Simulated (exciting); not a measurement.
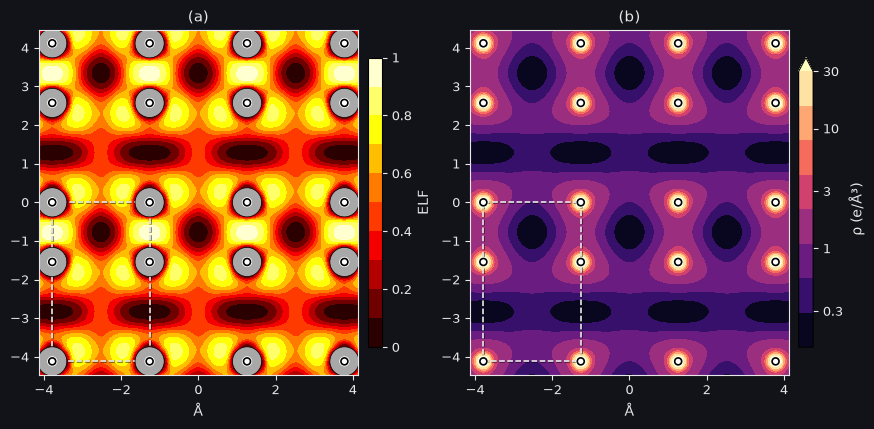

Figure 1: C. (a) electron localisation function; (b) electron density on the (100) plane of the conventional cell. Circles mark the nuclei in the plane (C). Grey discs cover the atomic cores in the ELF map.

Space group P6₃/mmc; spin-polarised.

Level of theory: Kohn-Sham DFT of a periodic cell, PBEsol with D2, all-electron LAPW+lo, shipped species files in exciting sodium.

The calculation treats all electrons.

```
C
1.0
     2.18420   -1.26105    0.00000
     0.00000    2.52210    0.00000
     0.00000    0.00000    4.11860
C
4
Direct
  0.66667 0.33333 0.93750
  0.33333 0.66667 0.43750
  0.66667 0.33333 0.56250
  0.33333 0.66667 0.06250
```

Describe what can be read from this map.

The section cuts through C sites. Atoms just off the plane (C, 0.7 Å away) can leave unmarked features too. C–C (1.54 Å): ρ is about 1.6 e/Å³ halfway; the ELF peaks at about 0.95 between the atoms (a covalent bond). Between the atoms the lowest density in this plane is 0.15 e/Å³.

Does the calculation give a band gap?

It is gapped, with a Kohn–Sham gap of 3.1 eV on the k-point mesh (the band edges may lie off the mesh, which would make the gap smaller).

Cost: the exciting run behind this (4 atoms in its input) took 86 s on one thread of Intel Xeon Platinum 8488C (Sapphire Rapids). Launch command: `OMP_NUM_THREADS=1 exciting_smp`. The host was shared with other jobs.
